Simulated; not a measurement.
**Single-point calculation of Al$_{16}$SiO$_{24}$ (charge +1) (part 1 of 2)**

- system: Al$_{16}$SiO$_{24}$ (defect cell, 41 atoms in the cell, total charge +1)
- method: DFT PBE, scalar-relativistic, plane waves, PAW, spin-polarised

The structure derives from an entry of the Crystallography Open Database.

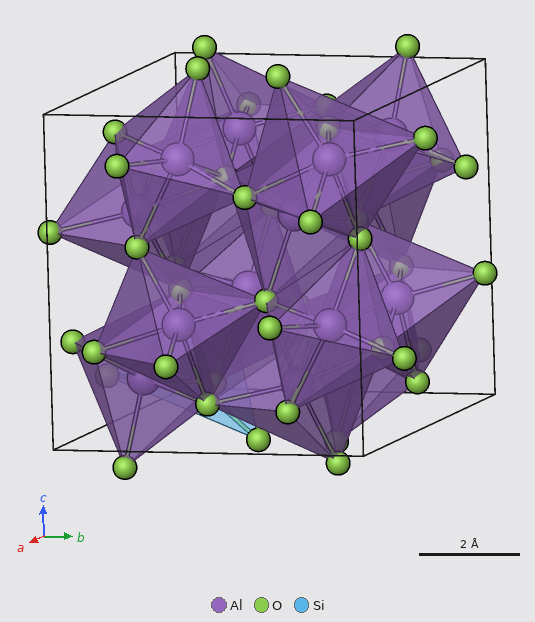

*The structure (polyhedral view of the cell of the calculation, seen slightly off an axis; polyhedra are completed across the faces of the cell). An atom can appear more than once, as a periodic image.*

## Input file
```yaml
crystal:
  lattice:
    - [-4.7605, -2.748476, 4.331867]
    - [4.7605, -2.748476, 4.331867]
    - [0.0, 5.496952, 4.331867]
  atoms:
    - { symbol: Al, position: [0.3754001581, 0.3753872536, 0.3757650387] }
    - { symbol: Al, position: [0.8428365831, 0.8369249133, 0.3585534767] }
    - { symbol: Al, position: [0.8370078488, 0.3581688693, 0.8432426973] }
    - { symbol: Al, position: [0.3581296698, 0.8429110636, 0.8373787825] }
    - { symbol: Al, position: [0.1935485, 0.1935506303, 0.1938078773], spin: 0.2 }
    - { symbol: Al, position: [0.6471076411, 0.6429064193, 0.1429269341] }
    - { symbol: Al, position: [0.6429099467, 0.1425715047, 0.6475020391] }
    - { symbol: Al, position: [0.1425878526, 0.6471620616, 0.643259874] }
    - { symbol: Al, position: [0.6390001865, 0.1429753559, 0.1497962136] }
    - { symbol: Al, position: [0.1494241217, 0.6390394925, 0.1433896293] }
    - { symbol: Al, position: [0.143010222, 0.1494366791, 0.6393917659] }
    - { symbol: Al, position: [0.6490605569, 0.6491104135, 0.6494913046] }
    - { symbol: Al, position: [0.8447785203, 0.3493646833, 0.3513413199] }
    - { symbol: Al, position: [0.3509853876, 0.844772774, 0.3497450735] }
    - { symbol: Al, position: [0.3493543263, 0.3510315639, 0.8450815066] }
    - { symbol: Al, position: [0.8553055483, 0.8552742418, 0.8556397822], spin: 0.2 }
    - { symbol: O, position: [0.0962881342, 0.4127276521, 0.2734301449] }
    - { symbol: O, position: [0.58946225, 0.8964075051, 0.2448426659] }
    - { symbol: O, position: [0.5914155512, 0.4081582268, 0.744819954] }
    - { symbol: O, position: [0.1071327619, 0.8970887126, 0.7159247803], spin: 0.2 }
    - { symbol: O, position: [0.2730588647, 0.0963289273, 0.4130589397] }
    - { symbol: O, position: [0.7444371663, 0.5913775612, 0.408554388] }
    - { symbol: O, position: [0.7156691171, 0.1071451884, 0.8974399173], spin: 0.2 }
    - { symbol: O, position: [0.2444812567, 0.5895233731, 0.8968059302] }
    - { symbol: O, position: [0.4127449125, 0.2730755782, 0.0965925167] }
    - { symbol: O, position: [0.8970507779, 0.7155851975, 0.107540038], spin: 0.2 }
    - { symbol: O, position: [0.8964386671, 0.2444658661, 0.5898164847] }
    - { symbol: O, position: [0.4081442174, 0.7444849049, 0.5917756202] }
    - { symbol: O, position: [0.8660033413, 0.0833620902, 0.2685483667], spin: 0.2 }
    - { symbol: O, position: [0.4086464862, 0.595587842, 0.2517447077] }
    - { symbol: O, position: [0.3952215409, 0.0978629361, 0.7522768148] }
    - { symbol: O, position: [0.9001430042, 0.5989803797, 0.7453407247] }
    - { symbol: O, position: [0.7519212591, 0.3952010291, 0.0982234292] }
    - { symbol: O, position: [0.2682015765, 0.8660596643, 0.0838852647], spin: 0.2 }
    - { symbol: O, position: [0.2513992772, 0.4087020465, 0.5959482628] }
    - { symbol: O, position: [0.7449737787, 0.9001348313, 0.599328403] }
    - { symbol: O, position: [0.5956262087, 0.2513562163, 0.4090033827] }
    - { symbol: O, position: [0.0978358737, 0.7519109535, 0.3955807538] }
    - { symbol: O, position: [0.0834763566, 0.2682888319, 0.866339305], spin: 0.2 }
    - { symbol: O, position: [0.5989526197, 0.7449991662, 0.9005081116] }
    - { symbol: Si, position: [0.0336025711, 0.033681994, 0.0342035884], spin: 0.2 }
magnetization:
  spin_polarized: true
total_charge: 1
basis:
  ecutwfc: 420
  fft_grid_basis: typed
kpoints:
  mp_grid: { grid: [3, 3, 3] }
hamiltonian:
  xc: pbe
  pseudopotentials: { kind: paw }
scf:
  occupations: { method: gaussian, width: 0.05 }
output:
  forces: true
  stress: false
  eigenvalues: true
  bader: true
  write_density: true
  volumetric_format: npy
  populations: true
```

Run on 4 threads of Arm Neoverse V1, 24 GiB of memory available, shared host.

Launch command:
```bash
dft run input.yaml --threads 4 --pin off --max-ram 10240MiB --backend cpu --events-out ev --progress --plain --runs-dir out
```

## What the program printed
```
Engine: dft, aarch64-unknown-linux-gnu
Pseudopotentials: kind: paw
Pseudopotential: Al, paw, valence charge 3, recommended cutoff 420 eV (normal), Al.paw
Pseudopotential: O, paw, valence charge 6, recommended cutoff 420 eV (normal), O.paw
Pseudopotential: Si, paw, valence charge 4, recommended cutoff 420 eV (normal), Si.paw
Functional definition: PBE
  parameter kappa = 0.804
  parameter beta = 0.06672455060314922
  exchange = pbe_x(kappa = kappa, mu = beta*pi^2/3)
  correlation = pbe_c(beta = beta)
Crystal: 41 atoms, lattice volume = 340.072 Å³
Basis set: ecut = 420 eV, 6681 PW (Γ), exchange–correlation on 96×96×96 points (8 copies of the dense FFT grid, shifted against one another)
Bands: 140, of which v1, the nominal top of the filled ones, is band 98 counted from 1 (97 counted from 0)
Symmetry: 1 space group operations
Space group: P1 (ITA 1), of the structure as read, at distance tolerance 7.0e-5 Å
Magnetic group: BNS 1.1 (UNI 1), of the structure as read, at distance tolerance 7.0e-5 Å
k-points: 14 of 27 (time reversal used)
Non-local potential: Al, projectors of the file, l = 0: 2, l = 1: 2, l = 2: 1
Non-local potential: O, projectors of the file, l = 0: 2, l = 1: 2, l = 2: 1
Non-local potential: Si, projectors of the file, l = 0: 2, l = 1: 2, l = 2: 2
PAW form: soft (Blöchl's): semilocal exchange-correlation on the pseudo side does not see the compensation charge
PAW one-centre angular grid: Al, 110 points (default); XC on 64 Gauss nodes
PAW one-centre angular grid: O, 110 points (default); XC on 64 Gauss nodes
PAW one-centre angular grid: Si, 110 points (default); XC on 64 Gauss nodes
Initial density: superposition of atomic densities (chi_scale 0.1, normalization cell, long waves kept (reshape's long-wave potential 0.26 eV rms))
Starting moments: Σ|m| = 1.8 μB on 9 of 41 sites
Initial wavefunctions: pseudopotential atomic-orbital guess
Functional: x = pbe(κ = 0.804, μ = 0.2195149727645171), c = pbe(β = 0.06672455060314922)
SCF iter   1: F=—  HF=-22931.158080 eV  |F-HF|=—  |Δ(HF+E_count)|=         —  Δρ=7.15e-2 (↑6.85e-2 ↓7.15e-2)  dr2=6.10e1  dr2_m=1.67e-1  M=0.999 μB ∫|m|=1.089 μB  β_m=0.30  ethr=3.10e-3  ⟨swp⟩=6.1  Hψ=16941  notcnv=0  defer=591
preconditioner: auto → Resta (q_TF=auto, 2.487 Å⁻¹)  ε∞=3.4  [insulator: Δε(μ)=0.177 eV  Ē_g=18.265 eV  σ=0.050 eV  W_gap=0.99  n_scr=86 (ndim 8)  ℏωp=28.1 eV  f_vac=0.000  D(μ)=0.11/eV (n_scr^D=0)  ε∞_Penn≈3.4]
spin=Collinear: Resta preconditioning applied to the charge; magnetization (m = ρ↑ − ρ↓) channel mixes plain (no charge-response kernel on spin).
SCF iter   2: F=—  HF=-22917.178285 eV  |F-HF|=—  |Δ(HF+E_count)|=    1.40e1  Δρ=3.37e-2 (↑3.28e-2 ↓3.37e-2)  dr2=1.48e1  dr2_m=8.50e-2  M=1.000 μB ∫|m|=1.075 μB  β_m=0.30  ethr=3.10e-3  ⟨swp⟩=2.0  Hψ=7303  notcnv=0  defer=1034
SCF iter   3: F=—  HF=-22913.482460 eV  |F-HF|=—  |Δ(HF+E_count)|=    3.70e0  Δρ=1.80e-2 (↑1.80e-2 ↓1.69e-2)  dr2=2.04e0  dr2_m=4.71e-2  M=1.000 μB ∫|m|=1.069 μB  β_m=0.30  ethr=3.10e-3  ⟨swp⟩=2.4  Hψ=5962  notcnv=0  defer=1034
SCF iter   4: F=—  HF=-22913.229122 eV  |F-HF|=—  |Δ(HF+E_count)|=   2.53e-1  Δρ=4.14e-3 (↑3.51e-3 ↓4.14e-3)  dr2=6.81e-2  dr2_m=2.64e-2  M=1.000 μB ∫|m|=1.066 μB  β_m=0.30  ethr=1.05e-3  ⟨swp⟩=2.8  Hψ=4780  notcnv=0  defer=1053
SCF iter   5: F=—  HF=-22913.249554 eV  |F-HF|=—  |Δ(HF+E_count)|=   2.04e-2  Δρ=2.76e-3 (↑2.54e-3 ↓2.76e-3)  dr2=1.94e-2  dr2_m=1.55e-2  M=1.000 μB ∫|m|=1.064 μB  β_m=0.30  ethr=3.49e-5  ⟨swp⟩=2.4  Hψ=5184  notcnv=0  defer=1053
SCF iter   6: F=—  HF=-22913.263172 eV  |F-HF|=—  |Δ(HF+E_count)|=   1.36e-2  Δρ=1.94e-3 (↑1.83e-3 ↓1.94e-3)  dr2=6.42e-3  dr2_m=8.91e-3  M=1.000 μB ∫|m|=1.063 μB  β_m=0.30  ethr=9.94e-6  ⟨swp⟩=2.0  Hψ=4925  notcnv=0  defer=1053
SCF iter   7: F=—  HF=-22913.271402 eV  |F-HF|=—  |Δ(HF+E_count)|=   8.23e-3  Δρ=1.30e-3 (↑1.30e-3 ↓1.26e-3)  dr2=5.08e-4  dr2_m=4.96e-3  M=1.000 μB ∫|m|=1.062 μB  β_m=0.30  ethr=3.29e-6  ⟨swp⟩=2.0  Hψ=4925  notcnv=0  defer=1053
Mixer restart at iter 7: flushing history
spin-set hold released at iteration 7 (site moments contracting): the magnetisation degrees of freedom join the quasi-Newton model from the next iteration; the mixer history was flushed
SCF iter   8: F=—  HF=-22913.274406 eV  |F-HF|=—  |Δ(HF+E_count)|=   3.00e-3  Δρ=1.01e-3 (↑9.61e-4 ↓1.01e-3)  dr2=3.41e-4  dr2_m=2.96e-3  M=1.000 μB ∫|m|=1.062 μB  β_m=0.65  ethr=2.61e-7  ⟨swp⟩=2.5  Hψ=5257  notcnv=0  defer=1053
SCF iter   9: F=—  HF=-22913.278886 eV  |F-HF|=—  |Δ(HF+E_count)|=   4.48e-3  Δρ=2.71e-4 (↑2.25e-4 ↓2.71e-4)  dr2=4.97e-4  dr2_m=6.21e-5  M=1.000 μB ∫|m|=1.064 μB  β_m=0.60  ethr=1.75e-7  ⟨swp⟩=3.0  Hψ=7669  notcnv=0  defer=1053
SCF iter  10: F=—  HF=-22913.278897 eV  |F-HF|=—  |Δ(HF+E_count)|=   1.02e-5  Δρ=8.09e-5 (↑5.82e-5 ↓8.09e-5)  dr2=5.61e-5  dr2_m=5.36e-6  M=1.000 μB ∫|m|=1.064 μB  β_m=0.60  ethr=1.75e-7  ⟨swp⟩=2.1  Hψ=5895  notcnv=0  defer=1053
SCF iter  11: F=—  HF=-22913.279602 eV  |F-HF|=—  |Δ(HF+E_count)|=   7.05e-4  Δρ=2.30e-5 (↑2.07e-5 ↓2.30e-5)  dr2=3.46e-6  dr2_m=7.63e-7  M=1.000 μB ∫|m|=1.064 μB  β_m=0.71  ethr=2.88e-8  ⟨swp⟩=2.0  Hψ=5604  notcnv=0  defer=1053
SCF iter  12: F=—  HF=-22913.279603 eV  |F-HF|=—  |Δ(HF+E_count)|=   1.83e-6  Δρ=1.22e-5 (↑1.22e-5 ↓8.52e-6)  dr2=9.15e-7  dr2_m=6.19e-8  M=1.000 μB ∫|m|=1.064 μB  β_m=0.67  ethr=1.77e-9  ⟨swp⟩=2.0  Hψ=5273  notcnv=0  defer=1053
SCF iter  13: F=—  HF=-22913.279603 eV  |F-HF|=—  |Δ(HF+E_count)|=   1.11e-7  Δρ=2.83e-6 (↑1.64e-6 ↓2.83e-6)  dr2=5.06e-8  dr2_m=6.56e-9  M=1.000 μB ∫|m|=1.064 μB  β_m=0.84  ethr=5.13e-11  ⟨swp⟩=16.0  Hψ=26623  notcnv=0
SCF iter  14: F=-22913.279604 eV  HF=-22913.279604 eV  |F-HF|=2.44e-9  |Δ(HF+E_count)|=   3.90e-8  Δρ=9.04e-7 (↑7.73e-7 ↓9.04e-7)  dr2=7.07e-9  dr2_m=2.51e-10  M=1.000 μB ∫|m|=1.064 μB  ethr=2.60e-11  ⟨swp⟩=3.5  Hψ=8910  notcnv=0
SCF 1 converged in 14 iterations: F = -22913.279604 eV  dr2 = 7.07e-9
  greatest PAW one-centre occupation: 0.869 electrons in one spin orbital (limit 2), on the O atom at site 28 (counted from 0), in its partial waves of l = 0
```

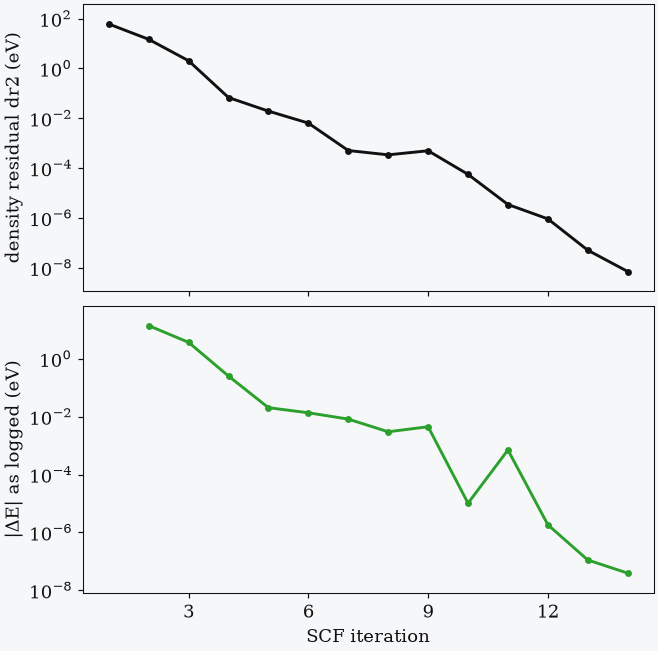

*Convergence of the self-consistent field: density residual dr2 and size of the energy change against the SCF iteration.*

The residual falls almost steadily, with no more than small rises.

```
SCF converged after 14 iterations
Magnetization: 1.0000 μB (98.0000 up, 97.0000 down)
Absolute magnetization: 1.0699 μB (∫|ρ↑−ρ↓|, with the PAW one-centre terms)
Spin contamination: 0.0031 ħ² per cell (⟨S²⟩ above its minimum at these occupations)
Per-site moments (μB) at R_I (Å): [(-2.2514514066449722e-5, 0.7151759052776835), (1.5503729264630922e-5, 0.7450256908453111), (1.3840520882448808e-5, 0.7449853093899474), (1.4261790095975408e-5, 0.7451456622709273), (0.043320937987821106, 0.7193607154128059), (0.0003031100697056936, 0.7527459548907243), (0.00030294323549956854, 0.7527890712249939), (0.00030199126634885735, 0.7527324510281305), (0.0003830365792132807, 0.7490347839465928), (0.00038210815387040837, 0.7490555816565175), (0.0003820766691354607, 0.7490980116549767), (0.00020376384029125396, 0.7544378979642761), (7.274366043619479e-5, 0.7519292556359548), (7.337651013094501e-5, 0.7519196208558986), (7.166913314531966e-5, 0.7519926940504883), (0.01301666688123889, 0.817228775107238), (0.009857605055652481, 0.7194508175700098), (0.0030138474267981646, 0.7519196208558986), (0.00213303516930361, 0.7544416816838466), (0.05777979567495896, 0.7576934132684775), (0.009846667808058124, 0.7194892036122478), (0.002134626288654023, 0.7545067497582727), (0.05780239110358445, 0.7577731321671533), (0.0029964788397188954, 0.7519926940504883), (0.009811992935133133, 0.7193607154128059), (0.05787140523170678, 0.7577556663997252), (0.0030022610276767454, 0.7519292556359548), (0.002127841421110718, 0.7544378979642761), (0.03593087830799868, 0.7450256908453111), (0.00110469788915303, 0.7152106277395769), (0.002282981333204039, 0.7709829561144863), (-0.00015823133438718604, 0.7574391385800832), (0.0022876001396680084, 0.7710187515334442), (0.03585471834666145, 0.7451456622709273), (0.0011073806690718236, 0.7151759052776835), (-0.00015839646554469813, 0.7573974396609044), (0.0010997571195671405, 0.7152832988994532), (0.0022882204995674986, 0.771016897648401), (0.03584020958318721, 0.7449853093899474), (-0.00015847701960734095, 0.7573641807509386), (0.1349288312980402, 0.8170939582917152)]
Free energy (F): -22913.279604 eV
Harris-Foulkes:  -22913.279604 eV  (|F-HF|=2.44e-9)
Internal energy: -22913.279604 eV  (E = F + TS)
E sigma→0 (E₀):  -22913.279604 eV
Fermi energy:    11.376013 eV
--- Per-component energies (eV) ---
  E_band       = 373.148050
  E_kinetic    = 4801.767622
  E_local      = -7883.430767  (includes V_loc(G=0)·N_el)
  E_nonlocal   = 1333.727856
  E_hartree    = 2950.369748
  E_xc         = -2512.773533
  E_vxc        = -2839.072603  (∫ρ·V_xc dr)
  E_paw        = -11804.313399  (= ΣΔE_a)
  E_vpaw       = -940.645373  (= ΣTr[D̂ρ^β])
  E_aug_tail   = 0.060819  (compensation charges beyond the density's cutoff)
  E_ewald      = -9798.687948
  E_smearing   = -0.000000  (= −TS)
  E_closure    = 0.000000  (closes the sum)
  E_deformation_potential = 19.452869  (in the stress; not in F)
  Σ components = -22913.279604   (vs F -22913.279604, Δ=0.00e0)
```
